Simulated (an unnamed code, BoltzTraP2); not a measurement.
**SnSe: gap and masses at several levels of theory**

Which level of theory is worth its cost for the band edges of SnSe?

Method: DFT PBEsol, scalar-relativistic, plane waves, PAW, in the first sound run; inputs show where later runs differ, in the unnamed code.

**Measured values to reproduce.**

For SnSe, orthorhombic Pnma (mechanically alloyed and spark plasma sintered polycrystal), “Electrical Transport and Thermoelectric Properties of SnSe–SnTe Solid Solution” (2019, pmc:6926679) gives, by UV-Vis-NIR reflectance spectroscopy: band gap (indirect optical gap from Tauc extrapolation) 0.88 eV [Tauc extrapolation on polycrystalline sample; text gives the indirect relation (exponent …].

Most raw output is cut from this account.

The database entry behind the starting cell differs from later determinations by our own check (an axis about 0.9 % long against later determinations), so it need not match the best structure at ambient conditions.

### Step 1. The starting structure

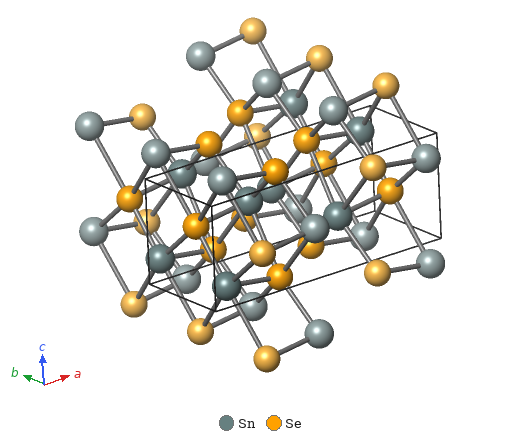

The cell as given, from a free direction (tin teal, selenium orange). 1×2×1 cells are drawn. Some periodic images of atoms are drawn too.

### Step 2. Run at the given cell

The cell keeps its given size, so that the results do not carry the functional's error in volume. The ions relax in it.

input.yaml reads:

```yaml
crystal:
  lattice:
    - [11.42, 0.0, 0.0]
    - [0.0, 4.19, 0.0]
    - [0.0, 0.0, 4.46]
  atoms:
    - { symbol: Sn, position: [0.123, 0.25, 0.091] }
    - { symbol: Sn, position: [0.377, 0.75, 0.591] }
    - { symbol: Sn, position: [0.623, 0.25, 0.409] }
    - { symbol: Sn, position: [0.877, 0.75, 0.909] }
    - { symbol: Se, position: [0.357, 0.25, 0.016] }
    - { symbol: Se, position: [0.143, 0.75, 0.516] }
    - { symbol: Se, position: [0.857, 0.25, 0.484] }
    - { symbol: Se, position: [0.643, 0.75, 0.984] }
kpoints:
  mp_grid: { grid: [4, 6, 6] }
hamiltonian:
  xc: pbesol
scf:
  occupations: { method: gaussian, width: 0.02 }
output:
  forces: true
  stress: true
  eigenvalues: true
  populations: true
  write_density: true
  write_potential: true
  elf: true
  volumetric_format: npy
relax:
  adjacent_minimum: "off"
  f_tol: 0.001
  max_steps: 60
```

Command:

```
> dft run input.yaml --threads 4 --pin off --max-ram 16384MiB --backend cpu --events-out ev --progress --plain --runs-dir out
```

Elapsed: 64 s, on 4 threads of Arm Neoverse V2, shared host; peak memory 1 GiB.

Relaxation path:

```csv
step,energy less that of the first step (eV),largest force component (eV/Å)
1,0.0000,0.2293
2,-0.0237,0.0799
3,-0.0313,0.0500
4,-0.0328,0.0146
5,-0.0330,0.0033
6,-0.0330,0.0003
```

The run keeps the 8 symmetry operations that it works with, so distortions that break them were not tested.

The atoms that moved most (Å):

```csv
atom,dx,dy,dz,length
Sn3,-0.060,0.000,-0.076,0.097
Sn1,-0.060,0.000,0.076,0.097
Sn4,0.060,0.000,-0.076,0.097
Sn2,0.060,0.000,0.076,0.097
Se8,-0.002,0.000,-0.022,0.022
Se6,-0.002,0.000,0.022,0.022
Se5,0.002,0.000,0.022,0.022
Se7,0.002,0.000,-0.022,0.022
```

The relaxed structure:

```cif
data_structure
_symmetry_space_group_name_H-M 'P 1'
_symmetry_Int_Tables_number 1
_cell_length_a 11.4200
_cell_length_b 4.1900
_cell_length_c 4.4600
_cell_angle_alpha 90.000
_cell_angle_beta 90.000
_cell_angle_gamma 90.000
_cell_volume 213.41
loop_
_atom_site_label
_atom_site_type_symbol
_atom_site_fract_x
_atom_site_fract_y
_atom_site_fract_z
_atom_site_occupancy
Sn1 Sn 0.11779 0.25000 0.10811 1
Sn2 Sn 0.38221 0.75000 0.60811 1
Sn3 Sn 0.61779 0.25000 0.39189 1
Sn4 Sn 0.88221 0.75000 0.89189 1
Se5 Se 0.35715 0.25000 0.02094 1
Se6 Se 0.14285 0.75000 0.52094 1
Se7 Se 0.85715 0.25000 0.47906 1
Se8 Se 0.64285 0.75000 0.97906 1
```

This step gave:

```yaml
free_energy: -45499.4324 eV
pressure: -0.9718 GPa
energy_per_atom: -5687.4291 eV
volume_per_atom: 26.68 Å³/atom
vbm_k: 0, 0, 0.3333
cbm_k: 0, 0.3333, 0
gap_on_the_ground_state_mesh: 0.4776 eV
direct_gap_on_the_ground_state_mesh: 0.6925 eV
```

The relaxation ends 4.1 meV an atom lower, with a largest force component of 3.4e-4 eV/Å.

### Step 3. Curvature at the band edges

The curvature is taken from levels at small steps around each extremum, in 13 directions and at two step lengths.

input.yaml reads:

```yaml
crystal:
  lattice:
    - [11.42, 0.0, 0.0]
    - [0.0, 4.19, 0.0]
    - [0.0, 0.0, 4.46]
  atoms:
    - { symbol: Sn, position: [0.1177873131, 0.25, 0.1081147468] }
    - { symbol: Sn, position: [0.3822126869, 0.75, 0.6081147468] }
    - { symbol: Sn, position: [0.6177873131, 0.25, 0.3918852532] }
    - { symbol: Sn, position: [0.8822126869, 0.75, 0.8918852532] }
    - { symbol: Se, position: [0.3571540026, 0.25, 0.0209364519] }
    - { symbol: Se, position: [0.1428459974, 0.75, 0.5209364519] }
    - { symbol: Se, position: [0.8571540026, 0.25, 0.4790635481] }
    - { symbol: Se, position: [0.6428459974, 0.75, 0.9790635481] }
kpoints:
  mp_grid: { grid: [4, 6, 6] }
hamiltonian:
  xc: pbesol
scf:
  occupations: { method: gaussian, width: 0.01 }
  n_extra_bands: 14
output:
  eigenvalues: true
  eigenstates:
    kpoints:
      - [0.0, 0.323941861, 0.0]
      - [0.014540396, 0.323941861, 0.0]
      - [0.0, 0.329276735, 0.0]
      - [0.0, 0.323941861, 0.005678648]
      - [0.010281612, 0.327714186, 0.0]
      - [0.010281612, 0.320169536, 0.0]
      - [0.010281612, 0.323941861, 0.004015411]
      - [0.010281612, 0.323941861, -0.004015411]
      [... 257 more points cut here ...]
checkpoint:
  read: start.run
  write: ck
  compress: false
  write_wavefunctions: false
  write_every: 100000
```

Run time: 50 s. Hardware: 4 threads; peak memory 2 GiB.

This step gave:

| Property | Result |
| --- | --- |
| gap | 0.4677 eV |
| least direct gap at the extrema | 0.6422 eV |

Principal masses from central differences at 0.008 and 0.03 1/Å; none where several bands meet, where no mass tensor could be fitted or where the gap at the point is too small for a parabola. Band extrema:

```csv
band,point,k1,k2,k3,valleys in the zone,degeneracy,E - E_VBM (eV),direct gap there (eV),m1 (m_e),m2 (m_e),m3 (m_e),DOS mass of one valley (m_e),conductivity mass (m_e),non-parabolicity (1/eV)
conduction,Γ-Y 0.65,0,0.3239,0,2,1,0.4677,0.6422,0.0888,0.148,5.09,0.406,0.165,0.22
conduction,"(0,0.35,0.24)",0,0.3488,0.2391,4,1,0.654,1.286,0.0914,0.112,3.18,0.319,0.148,0.7
conduction,Γ-Z 0.14,0,0,0.0687,2,1,0.7088,1.293,0.0653,0.967,2.67,0.552,0.179,0.44
valence,Γ-Z 0.68,0,0,0.3385,2,1,0,0.7826,0.146,0.332,0.449,0.279,0.248,-
valence,Γ-Y 0.61,0,0.3048,0,2,1,-0.1383,0.6435,0.0942,0.194,0.197,0.153,0.144,1.4
```

The refined gap is 0.468 eV, 10 meV under the value on the ground-state mesh, which misses an extremum.

### Step 4. Ground state, PBE with spin–orbit coupling

This step: DFT PBE, spin-orbit coupling, plane waves, PAW (unnamed code).

input.yaml, the sections that differ from step 3:

```yaml
hamiltonian:
  xc: pbe
  pseudopotentials: { kind: paw_fr }
scf:
  occupations: { method: gaussian, width: 0.01 }
output:
  forces: true
  stress: true
  eigenvalues: true
  populations: true
magnetization:
  noncollinear: true
  spin_orbit: true
# crystal, kpoints: as in step 3
# checkpoint: removed
```

The job ended after 1.8 min (4 threads; peak memory 3.2 GiB; 7.2 min of CPU time).

This step gave:

| Quantity | Value |
| --- | --- |
| free energy | -45985.8040 eV |
| pressure | 1.966 GPa |
| energy per atom | -5748.2255 eV |
| gap on the ground-state mesh | 0.5081 eV |
| direct gap on the ground-state mesh | 0.7246 eV |

At this level the gap is 0.51 eV on the k-mesh of the self-consistent run, which can miss the band edges.

### Step 5. Effective masses, PBE with spin–orbit coupling

input.yaml, the sections that differ from step 4:

```yaml
scf:
  occupations: { method: gaussian, width: 0.01 }
  n_extra_bands: 28
output:
  eigenvalues: true
  eigenstates:
    kpoints:
      - [0.0, 0.323530148, 0.0]
      - [0.014540396, 0.323530148, 0.0]
      - [0.0, 0.328865022, 0.0]
      - [0.0, 0.323530148, 0.005678648]
      - [0.010281612, 0.327302473, 0.0]
      - [0.010281612, 0.319757822, 0.0]
      - [0.010281612, 0.323530148, 0.004015411]
      - [0.010281612, 0.323530148, -0.004015411]
      [... 257 more points cut here ...]
checkpoint:
  read: start.run
  write: ck
  compress: false
  write_wavefunctions: false
  write_every: 100000
# crystal, kpoints, hamiltonian, magnetization: as in step 4
```

Wall time 14 min (4 threads); peak memory 7.3 GiB.

Numbers from this step:

| Item | Value |
| --- | --- |
| gap | 0.4983 eV |
| valence splittings | 0.5613, 0.7373 eV below the top, at the valence-band maximum |
| least direct gap at the extrema | 0.6735 eV |

Principal masses from central differences at 0.008 and 0.03 1/Å; none where several bands meet, where no mass tensor could be fitted or where the gap at the point is too small for a parabola. Band extrema:

```csv
band,point,k1,k2,k3,valleys in the zone,degeneracy,E - E_VBM (eV),direct gap there (eV),m1 (m_e),m2 (m_e),m3 (m_e),DOS mass of one valley (m_e),conductivity mass (m_e),non-parabolicity (1/eV)
conduction,Γ-Y 0.65,0,0.3235,0,2,2,0.4983,0.6735,0.0967,0.151,1.39,0.273,0.17,0.42
conduction,"(0,0.35,0.24)",0,0.351,0.2375,4,2,0.686,1.32,0.0951,0.117,3.5,0.339,0.155,0.69
conduction,Γ-Z 0.14,0,0,0.0725,2,2,0.7182,1.286,0.0672,0.991,2.56,0.554,0.184,0.46
valence,Γ-Z 0.67,0,0,0.3365,2,2,0,0.7898,0.151,0.329,0.389,0.269,0.246,-
valence,Γ-Y 0.60,0,0.3005,0,2,2,-0.1395,0.6858,0.107,0.185,0.204,0.159,0.153,1.4
```

The gap goes from 0.47 eV at the first level to 0.50 eV.

### Step 6. Self-consistent run, BLYP

This step: DFT BLYP, scalar-relativistic, plane waves, PAW (unnamed code).

input.yaml, the sections that differ from step 5:

```yaml
hamiltonian:
  xc: blyp
scf:
  occupations: { method: gaussian, width: 0.01 }
output:
  forces: true
  stress: true
  eigenvalues: true
  populations: true
# crystal, kpoints: as in step 5
# magnetization: removed
# checkpoint: removed
```

Wall time 12 s (4 threads); peak memory 0.98 GiB; 45 s of CPU time.

This step gave:

```yaml
free_energy: -46086.0868 eV
pressure: 6.103 GPa
energy_per_atom: -5760.7609 eV
gap_on_the_ground_state_mesh: 0.6497 eV
direct_gap_on_the_ground_state_mesh: 0.8638 eV
```

Between step 4 and this run (BLYP and no spin-orbit) the value for the gap on the ground-state mesh moves from 0.508 eV to 0.650 eV.

### Step 7. Effective masses, BLYP

input.yaml, the sections that differ from step 6:

```yaml
scf:
  occupations: { method: gaussian, width: 0.01 }
  n_extra_bands: 14
output:
  eigenvalues: true
  eigenstates:
    kpoints:
      - [0.0, 0.335319504, 0.0]
      - [0.014540396, 0.335319504, 0.0]
      - [0.0, 0.340654377, 0.0]
      - [0.0, 0.335319504, 0.005678648]
      - [0.010281612, 0.339091829, 0.0]
      - [0.010281612, 0.331547178, 0.0]
      - [0.010281612, 0.335319504, 0.004015411]
      - [0.010281612, 0.335319504, -0.004015411]
      [... 257 more points cut here ...]
checkpoint:
  read: start.run
  write: ck
  compress: false
  write_wavefunctions: false
  write_every: 100000
# crystal, kpoints, hamiltonian: as in step 6
```

Elapsed: 51 s, on 4 threads; peak memory 2 GiB.

Numbers from this step:

* gap: 0.6441 eV
* least direct gap at the extrema: 0.8701 eV

Principal masses from central differences at 0.008 and 0.03 1/Å; none where several bands meet, where no mass tensor could be fitted or where the gap at the point is too small for a parabola. Band extrema:

```csv
band,point,k1,k2,k3,valleys in the zone,degeneracy,E - E_VBM (eV),direct gap there (eV),m1 (m_e),m2 (m_e),m3 (m_e),DOS mass of one valley (m_e),conductivity mass (m_e),non-parabolicity (1/eV)
conduction,Γ-Y 0.67,0,0.3353,0,2,1,0.6441,0.8708,0.121,0.16,1.29,0.292,0.196,-
conduction,"(0,0.34,0.25)",0,0.3387,0.2452,4,1,0.8187,1.434,0.1,0.127,3.04,0.338,0.165,0.65
conduction,Γ,0,0,0,1,1,0.8497,1.433,-,-,-,-,-,-
valence,Γ-Z 0.69,0,0,0.3451,2,1,0,0.9547,0.176,0.322,0.541,0.313,0.282,-
valence,Γ-Y 0.62,0,0.3094,0,2,1,-0.1813,0.8701,0.131,0.209,0.24,0.187,0.181,-
```

The gap goes from 0.47 eV at the first level to 0.64 eV.

### Step 8. Ground state, r2SCAN

The same cell under r2SCAN, with the cutoff that its files recommend.

This step: DFT r2SCAN, scalar-relativistic, plane waves, PAW (unnamed code).

input.yaml, the sections that differ from step 7:

```yaml
hamiltonian:
  xc: r2scan
scf:
  occupations: { method: gaussian, width: 0.01 }
output:
  forces: true
  stress: true
  eigenvalues: true
  populations: true
  write_density: true
  write_potential: true
  elf: true
  volumetric_format: npy
# crystal, kpoints: as in step 7
# checkpoint: removed
```

Elapsed: 28 s, on 4 threads; peak memory 1.6 GiB.

Numbers from this step:

- free energy: -46070.6239 eV
- pressure: 0.8808 GPa
- energy per atom: -5758.8280 eV
- gap on the ground-state mesh: 0.8268 eV
- direct gap on the ground-state mesh: 1.021 eV

Between step 6 and this run (r2SCAN and cutoff 500 eV) the value for the gap on the ground-state mesh moves from 0.650 eV to 0.827 eV.

### Step 9. Curvature at the band edges, r2SCAN

input.yaml, the sections that differ from step 8:

```yaml
scf:
  occupations: { method: gaussian, width: 0.01 }
  n_extra_bands: 14
output:
  eigenvalues: true
  eigenstates:
    kpoints:
      - [0.0, 0.326335056, 0.0]
      - [0.014540396, 0.326335056, 0.0]
      - [0.0, 0.331669929, 0.0]
      - [0.0, 0.326335056, 0.005678648]
      - [0.010281612, 0.330107381, 0.0]
      - [0.010281612, 0.32256273, 0.0]
      - [0.010281612, 0.326335056, 0.004015411]
      - [0.010281612, 0.326335056, -0.004015411]
      [... 257 more points cut here ...]
checkpoint:
  read: start.run
  write: ck
  compress: false
  write_wavefunctions: false
  write_every: 100000
# crystal, kpoints, hamiltonian: as in step 8
```

It took 94 s on 4 threads; peak memory 2.8 GiB; 6.3 min of CPU time.

Numbers from this step:

| Item | Value |
| --- | --- |
| gap | 0.8226 eV |
| least direct gap at the extrema | 0.9907 eV |

Principal masses from central differences at 0.008 and 0.03 1/Å; none where several bands meet, where no mass tensor could be fitted or where the gap at the point is too small for a parabola. Band extrema:

```csv
band,point,k1,k2,k3,valleys in the zone,degeneracy,E - E_VBM (eV),direct gap there (eV),m1 (m_e),m2 (m_e),m3 (m_e),DOS mass of one valley (m_e),conductivity mass (m_e),non-parabolicity (1/eV)
conduction,Γ-Y 0.65,0,0.3263,0,2,1,0.8226,0.9907,-,-,-,-,-,-
conduction,Γ,0,0,0,1,1,0.9645,1.609,-,-,-,-,-,-
conduction,"(0,0.34,0.25)",0,0.3421,0.2471,4,1,1.001,1.689,0.102,0.131,2.75,0.333,0.169,0.56
valence,Γ-Z 0.67,0,0,0.3356,2,1,0,1.147,0.159,0.311,0.402,0.271,0.25,-
valence,Γ-Y 0.60,0,0.3006,0,2,1,-0.1283,1.001,0.13,0.207,0.211,0.178,0.174,-
```

The gap goes from 0.47 eV at the first level to 0.82 eV.

### Step 10. Self-consistent run, PBE

The same cell under PBE, so that only the level of theory changes.

This step: DFT PBE, scalar-relativistic, plane waves, PAW (unnamed code).

input.yaml, the sections that differ from step 9:

```yaml
hamiltonian:
  xc: pbe
scf:
  occupations: { method: gaussian, width: 0.01 }
output:
  forces: true
  stress: true
  eigenvalues: true
  populations: true
# crystal, kpoints: as in step 9
# checkpoint: removed
```

It took 12 s on 4 threads; peak memory 0.98 GiB.

This step gave:

```
free energy                         : -45976.6034 eV
pressure                            : 1.983 GPa
energy per atom                     : -5747.0754 eV
gap on the ground-state mesh        : 0.5355 eV
direct gap on the ground-state mesh : 0.7389 eV
```

Against step 6 (now PBE), the gap on the ground-state mesh goes from 0.650 to 0.536 eV, the pressure goes from 6.10 GPa to 1.98 GPa and the direct gap on the ground-state mesh goes from 0.864 eV to 0.739 eV.

### Step 11. Effective masses, PBE

input.yaml, the sections that differ from step 10:

```yaml
scf:
  occupations: { method: gaussian, width: 0.01 }
  n_extra_bands: 14
output:
  eigenvalues: true
  eigenstates:
    kpoints:
      - [0.0, 0.325349568, 0.0]
      - [0.014540396, 0.325349568, 0.0]
      - [0.0, 0.330684442, 0.0]
      - [0.0, 0.325349568, 0.005678648]
      - [0.010281612, 0.329121894, 0.0]
      - [0.010281612, 0.321577243, 0.0]
      - [0.010281612, 0.325349568, 0.004015411]
      - [0.010281612, 0.325349568, -0.004015411]
      [... 257 more points cut here ...]
checkpoint:
  read: start.run
  write: ck
  compress: false
  write_wavefunctions: false
  write_every: 100000
# crystal, kpoints, hamiltonian: as in step 10
```

Wall time 57 s (4 threads); peak memory 2 GiB; 3.8 min of CPU time.

Numbers from this step:

| Item | Value |
| --- | --- |
| free energy | -45976.6035 eV |
| gap | 0.5285 eV |
| least direct gap at the extrema | 0.6999 eV |

Principal masses from central differences at 0.008 and 0.03 1/Å; none where several bands meet, where no mass tensor could be fitted or where the gap at the point is too small for a parabola. Band extrema:

```csv
band,point,k1,k2,k3,valleys in the zone,degeneracy,E - E_VBM (eV),direct gap there (eV),m1 (m_e),m2 (m_e),m3 (m_e),DOS mass of one valley (m_e),conductivity mass (m_e),non-parabolicity (1/eV)
conduction,Γ-Y 0.65,0,0.3253,0,2,1,0.5285,0.6999,0.0955,0.152,3.03,0.353,0.172,0.23
conduction,"(0,0.35,0.24)",0,0.3471,0.2408,4,1,0.715,1.348,0.0947,0.117,3.14,0.326,0.154,0.69
conduction,Γ-Z 0.12,0,0,0.0615,2,1,0.7587,1.346,0.0668,0.969,3.37,0.602,0.184,0.44
valence,Γ-Z 0.68,0,0,0.3384,2,1,0,0.8483,0.151,0.333,0.446,0.282,0.253,-
valence,Γ-Y 0.61,0,0.305,0,2,1,-0.1347,0.7025,0.102,0.199,0.204,0.161,0.152,1.4
```

The gap goes from 0.47 eV at the first level to 0.53 eV.

[end of part 1 of 2]

[Launcher and loader lines and one remark on files are left out of these logs.]

[Logs are printed without paths, hosts, clocks, repeated set-up lines and the standing remarks that a program may print on its own settings, such as how far it seeks lower states.]

[Hosts, paths, dates, database ids (printed as entryN), source tags and the programs' standing remarks are cut or masked in the printed files.]
